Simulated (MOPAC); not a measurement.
# C4H8OS (SMILES CCSC(C)=O): AM1

What is the adiabatic ionisation energy of C4H8OS at AM1? 

Program for the calculation: MOPAC 23.2.5.

4 further runs of the same task are left out: 2 that didn't finish, 2 set aside as unsound or not needed.

**Experimental background.**

CRC Handbook of Chemistry and Physics quotes, for the gas at 298.15 K: heat of formation -54.5 kcal/mol.

The runs below are set against these values where they give the same quantity.

## (1) The system as given

C4H8OS has 14 atoms, charge 0, and is taken as a singlet. As SMILES, `CCSC(C)=O`. All atoms were displaced at random from a relaxed shape. The run starts from this shape.

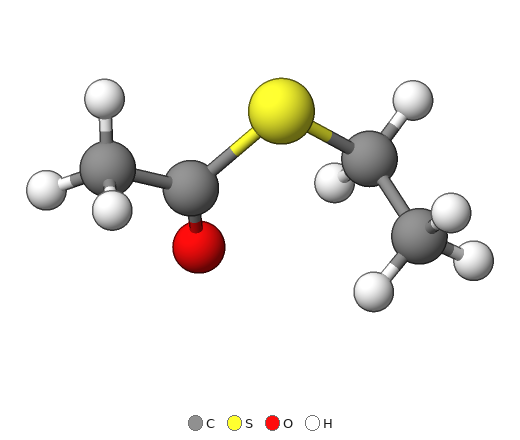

The structure, seen from a chosen angle (carbon grey, sulfur yellow, oxygen red, hydrogen white).

## (2) A structure relaxation at AM1

run.mop reads:

```
GNORM=0.01 DISP BONDS MULLIK CYCLES=300 AM1 AUX(PRECISION=9) THREADS=1
ethyl thioacetate

C     -1.712378    -1.342501    -0.335842
C     -0.448849    -1.473837     0.471621
S      0.081336     0.108585     1.197287
C      0.979181     0.788250    -0.188678
C      1.475637     2.183460     0.092956
O      1.143436     0.156638    -1.202998
H     -1.563880    -0.677489    -1.173340
H     -2.522073    -0.960296     0.296945
H     -2.015179    -2.325332    -0.715470
H      0.381861    -1.807641    -0.173996
H     -0.542189    -2.144691     1.335132
H      1.648626     2.315491     1.130454
H      0.721664     2.876380    -0.259658
H      2.408411     2.351097    -0.494675
```

Launch:

```sh
mopac run.mop
```

run.out:

```text
MOPAC v23.2.5
AM1 CALCULATION RESULTS
[...]
 *  GNORM      - EXIT WHEN GRADIENT NORM DROPS BELOW 0.010
[...]
           Empirical Formula: C4 H8 O S  =    14 atoms
      MOLECULAR POINT GROUP   :   C1
[...]
 CYCLE:     1 TIME:   0.008 TIME LEFT:  2.00D  GRAD.:   144.050 HEAT: -43.99436
[...]
 CYCLE:   160 TIME:   0.004 TIME LEFT:  2.00D  GRAD.:     0.087 HEAT: -50.59251
[...]
     SCF FIELD WAS ACHIEVED
[...]
                              SUM =        -50.59251 KCAL/MOL = FINAL HEAT OF FORMATION
          TOTAL ENERGY            =      -1137.63912 EV
          ELECTRONIC ENERGY       =      -4162.76846 EV
          CORE-CORE REPULSION     =       3025.12934 EV
          COSMO AREA              =        142.19 SQUARE ANGSTROMS
          COSMO VOLUME            =        131.66 CUBIC ANGSTROMS
          GRADIENT NORM           =          0.08696          =       0.02324 PER ATOM
          IONIZATION POTENTIAL    =          9.459744 EV
          HOMO LUMO ENERGIES (EV) =         -9.460  0.270
          NO. OF FILLED LEVELS    =         18
          MOLECULAR WEIGHT        =        104.1666         POINT GROUP:  C1
[...]
                             CARTESIAN COORDINATES
   1    C       -1.917852754    -1.523439433    -0.029968718
   2    C       -0.456914722    -1.430918198     0.292654585
   3    S       -0.043077004     0.181753029     0.907025772
   4    C        1.089128678     0.821965973    -0.221917349
   5    C        1.515802960     2.187944762     0.199376419
   6    O        1.510534106     0.261017544    -1.237964702
   7    H       -2.185206387    -0.842695066    -0.874526650
   8    H       -2.541076175    -1.247238615     0.855548222
   9    H       -2.176071254    -2.570233738    -0.328024565
  10    H        0.164827121    -1.656488310    -0.610988933
  11    H       -0.186009809    -2.162348889     1.093797125
  12    H        1.006879512     2.502088621     1.143773217
  13    H        1.269121404     2.920967427    -0.608951310
[...]
              NET ATOMIC CHARGES AND DIPOLE CONTRIBUTIONS
  ATOM NO.   TYPE          CHARGE      No. of ELECS.   s-Pop       p-Pop
    1          C          -0.205659        4.2057     1.22302     2.98264
    2          C          -0.280224        4.2802     1.23370     3.04653
    3          S           0.093492        5.9065     1.85532     4.05119
    4          C           0.107492        3.8925     1.25856     2.63395
    5          C          -0.259833        4.2598     1.23154     3.02830
    6          O          -0.294234        6.2942     1.91258     4.38166
    7          H           0.086410        0.9136     0.91359
    8          H           0.084780        0.9152     0.91522
    9          H           0.082983        0.9170     0.91702
   10          H           0.130998        0.8690     0.86900
   11          H           0.115316        0.8847     0.88468
   12          H           0.106888        0.8931     0.89311
[...]
 DIPOLE           X         Y         Z       TOTAL
 POINT-CHG.    -1.101     0.848     1.954     2.398
 HYBRID         0.439    -0.540    -0.961     1.187
 SUM           -0.662     0.308     0.993     1.232
[...]
 * JOB ENDED NORMALLY *
[...]
```

Run time: 0.52 s. Hardware: 1 thread of Arm Neoverse N1, shared host.

The path in brief:

```tsv
step	energy from the first frame kept (eV)	largest force (eV/Å)
0	0.0000	3.3486
7	-0.2420	0.2214
14	-0.2600	0.1469
21	-0.2666	0.0581
28	-0.2679	0.0283
35	-0.2709	0.0332
42	-0.2721	0.0133
49	-0.2752	0.0886
56	-0.2770	0.0377
63	-0.2786	0.0405
70	-0.2789	0.0159
77	-0.2799	0.0243
84	-0.2817	0.0187
91	-0.2828	0.0253
98	-0.2832	0.0169
105	-0.2854	0.0684
112	-0.2859	0.0091
119	-0.2860	0.0211
126	-0.2861	0.0077
133	-0.2861	0.0017
140	-0.2861	0.0029
147	-0.2858	0.0771
154	-0.2861	0.0090
159	-0.2861	0.0022
```

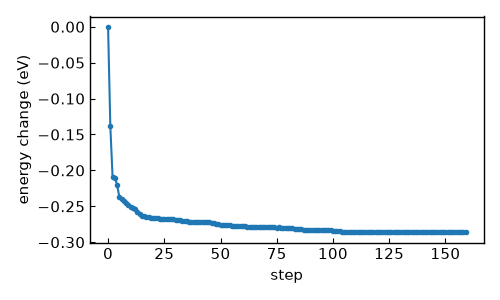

Energy along the run.

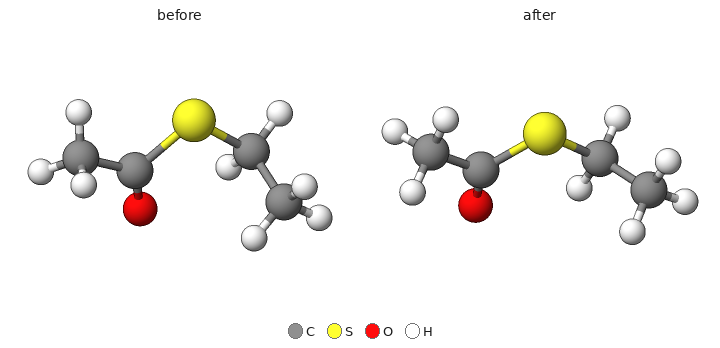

Before and after, at one scale.

After the run. Bond lengths: C1–C2 1.499 Å, C2–S3 1.775 Å, S3–C4 1.722 Å, C4–C5 1.492 Å, C4–O6 1.235 Å, C1–H7 1.117 Å, C1–H8 1.118 Å, C1–H9 1.119 Å, C2–H10 1.120 Å, C2–H11 1.118 Å, C5–H12 1.118 Å, C5–H13 1.119 Å, C5–H14 1.119 Å. Some angles: C1–C2–S3 111.0°, C2–S3–C4 105.3°, S3–C4–C5 110.1°, S3–C4–O6 126.5°, C5–C4–O6 123.4°, C1–C2–H10 110.8°, C1–C2–H11 110.5°, S3–C2–H10 109.4°, S3–C2–H11 106.9°, C2–C1–H7 111.0°.

## (3) The doublet cation: a geometry optimisation at AM1

mol.mop reads:

```
AM1 DISP DOUBLET GNORM=0.05 CHARGE=1 CYCLES=300 THREADS=1 AUX(PRECISION=6)
optimise of C4H8OS

C -1.917853 1 -1.523439 1 -0.029969 1
C -0.456915 1 -1.430918 1 0.292655 1
S -0.043077 1 0.181753 1 0.907026 1
C 1.089129 1 0.821966 1 -0.221917 1
C 1.515803 1 2.187945 1 0.199376 1
O 1.510534 1 0.261018 1 -1.237965 1
H -2.185206 1 -0.842695 1 -0.874527 1
H -2.541076 1 -1.247239 1 0.855548 1
H -2.176071 1 -2.570234 1 -0.328025 1
H 0.164827 1 -1.656488 1 -0.610989 1
H -0.186010 1 -2.162349 1 1.093797 1
H 1.006880 1 2.502089 1 1.143773 1
H 1.269121 1 2.920967 1 -0.608951 1
H 2.622812 1 2.199518 1 0.360411 1
```

Launch:

```sh
mopac mol.mop
```

mol.out:

```text
MOPAC v23.2.5
AM1 CALCULATION RESULTS
[...]
 *  GNORM      - EXIT WHEN GRADIENT NORM DROPS BELOW 0.050
[...]
           Empirical Formula: C4 H8 O S  =    14 atoms
      MOLECULAR POINT GROUP   :   C1
[...]
 CYCLE:     1 TIME:   0.012 TIME LEFT:  2.00D  GRAD.:    69.072 HEAT:  156.7573
[...]
 CYCLE:   159 TIME:   0.004 TIME LEFT:  2.00D  GRAD.:     0.033 HEAT:  153.2758
[...]
     SCF FIELD WAS ACHIEVED
[...]
                              SUM =        153.27578 KCAL/MOL = FINAL HEAT OF FORMATION
          TOTAL ENERGY            =      -1128.79856 EV
          ELECTRONIC ENERGY       =      -4123.14519 EV
          CORE-CORE REPULSION     =       2994.34663 EV
          COSMO AREA              =        143.06 SQUARE ANGSTROMS
          COSMO VOLUME            =        131.45 CUBIC ANGSTROMS
          GRADIENT NORM           =          0.03333          =       0.00891 PER ATOM
          IONIZATION POTENTIAL    =         15.719302 EV
          ALPHA SOMO LUMO (EV)    =        -16.000 -6.086
          BETA  SOMO LUMO (EV)    =        -15.719 -8.134
          NO. OF ALPHA ELECTRONS  =         18
          NO. OF BETA  ELECTRONS  =         17
          MOLECULAR WEIGHT        =        104.1666         POINT GROUP:  C1
[...]
                             CARTESIAN COORDINATES
   1    C       -1.965511576    -1.708879994     0.172825441
   2    C       -0.510194916    -1.318327418     0.170301134
   3    S       -0.307274873     0.312660496     0.624227892
   4    C        1.204464950     0.890738436    -0.277660308
   5    C        1.649567995     2.161697743     0.322083298
   6    O        1.667627173     0.261717731    -1.207752025
   7    H       -2.522431231    -1.198467744    -0.651079753
   8    H       -2.454480343    -1.468174350     1.149127338
   9    H       -2.048335995    -2.815309241     0.008327057
  10    H       -0.038750894    -1.555612248    -0.827488793
  11    H        0.045636176    -1.962707294     0.923023830
  12    H        1.054267332     2.440020538     1.228017546
  13    H        1.557056221     2.984506279    -0.440321917
[...]
              NET ATOMIC CHARGES AND DIPOLE CONTRIBUTIONS
  ATOM NO.   TYPE          CHARGE      No. of ELECS.   s-Pop       p-Pop
    1          C          -0.220440        4.2204     1.22606     2.99438
    2          C          -0.461528        4.4615     1.25339     3.20814
    3          S           0.750424        5.2496     1.86841     3.38117
    4          C           0.074403        3.9256     1.30005     2.62554
    5          C          -0.276625        4.2766     1.23445     3.04218
    6          O          -0.111907        6.1119     1.90995     4.20196
    7          H           0.114195        0.8858     0.88581
    8          H           0.114250        0.8858     0.88575
    9          H           0.143050        0.8569     0.85695
   10          H           0.191620        0.8084     0.80838
   11          H           0.202990        0.7970     0.79701
   12          H           0.131604        0.8684     0.86840
[...]
 DIPOLE           X         Y         Z       TOTAL
 POINT-CHG.    -1.340     1.601     2.803     3.495
 HYBRID         0.633    -0.982    -0.700     1.362
 SUM           -0.707     0.619     2.102     2.303
[...]
                    (S**2)  =    0.840880
[...]
 * JOB ENDED NORMALLY *
[...]
```

It took 0.86 s on 1 thread of Arm Neoverse N1, shared host.

The path in brief:

```tsv
step	energy from the first frame kept (eV)	largest force (eV/Å)
0	0.0000	1.9020
7	-0.1321	0.1473
14	-0.1350	0.0779
21	-0.1372	0.0396
28	-0.1399	0.0529
35	-0.1440	0.0751
42	-0.1466	0.0285
49	-0.1474	0.0175
56	-0.1487	0.0644
63	-0.1498	0.0144
70	-0.1501	0.0129
77	-0.1501	0.0456
84	-0.1502	0.0102
91	-0.1502	0.0710
98	-0.1504	0.0131
105	-0.1506	0.0470
112	-0.1509	0.0105
119	-0.1509	0.0084
126	-0.1509	0.0089
133	-0.1504	0.0369
140	-0.1509	0.0305
147	-0.1510	0.0085
154	-0.1510	0.0038
158	-0.1510	0.0005
```

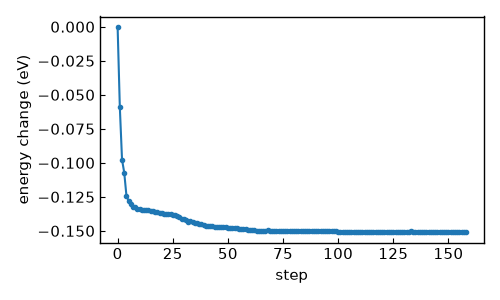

Energy along the run.

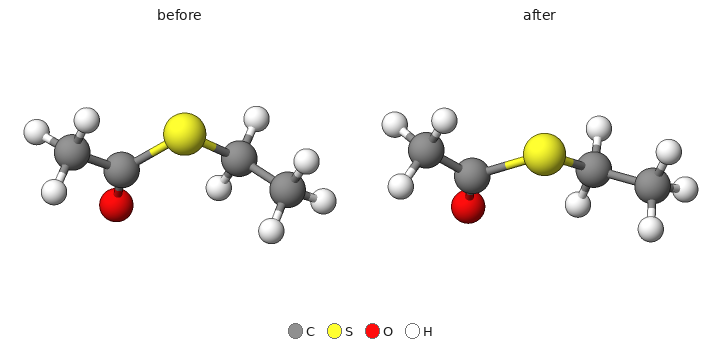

Before and after, at one scale.

After the run. Bond lengths: C1–C2 1.507 Å, C2–S3 1.705 Å, S3–C4 1.853 Å, C4–C5 1.474 Å, C4–O6 1.215 Å, C1–H7 1.118 Å, C1–H8 1.118 Å, C1–H9 1.122 Å, C2–H10 1.129 Å, C2–H11 1.136 Å, C5–H12 1.119 Å, C5–H13 1.126 Å, C5–H14 1.125 Å. Some angles: C1–C2–S3 111.2°, C2–S3–C4 105.4°, S3–C4–C5 108.5°, S3–C4–O6 121.5°, C5–C4–O6 130.0°, C1–C2–H10 110.5°, C1–C2–H11 108.9°, S3–C2–H10 112.7°, S3–C2–H11 107.9°, C2–C1–H7 111.2°.

## (4) What came out

At AM1:

```
                                                               quantity           value
                                    run 1, AM1: total energy at the end    -41.80747 Eh
                                              run 1, AM1: dipole moment          1.23 D
                                                run 1, AM1: HOMO energy        -9.46 eV
                                                run 1, AM1: LUMO energy         0.27 eV
                                              run 1, AM1: HOMO–LUMO gap         9.73 eV
                                          run 1, AM1: heat of formation  -50.6 kcal/mol
                                doublet cation: total energy at the end    -41.48258 Eh
                             doublet cation: HOMO energy (over α and β)       -15.72 eV
                             doublet cation: LUMO energy (over α and β)        -8.13 eV
                                      doublet cation: heat of formation  153.3 kcal/mol
                                                   doublet cation: ⟨S²⟩           0.841
adiabatic ionisation energy (to the doublet cation, no zero-point term)        8.841 eV
```

The adiabatic ionisation energy (to the doublet cation, no zero-point term) is 8.84 eV (204 kcal/mol). The optimisation (run 1, AM1) took 159 steps and changed the energy by -0.286 eV. Mulliken charges (run 1, AM1) run from -0.42 on C2 to +0.19 on H10. The measured heat of formation at 298 K is -54.5 kcal/mol (CRC Handbook of Chemistry and Physics); the method is off by +3.9 kcal/mol. The optimisation (doublet cation) took 158 steps and changed the energy by -0.151 eV.
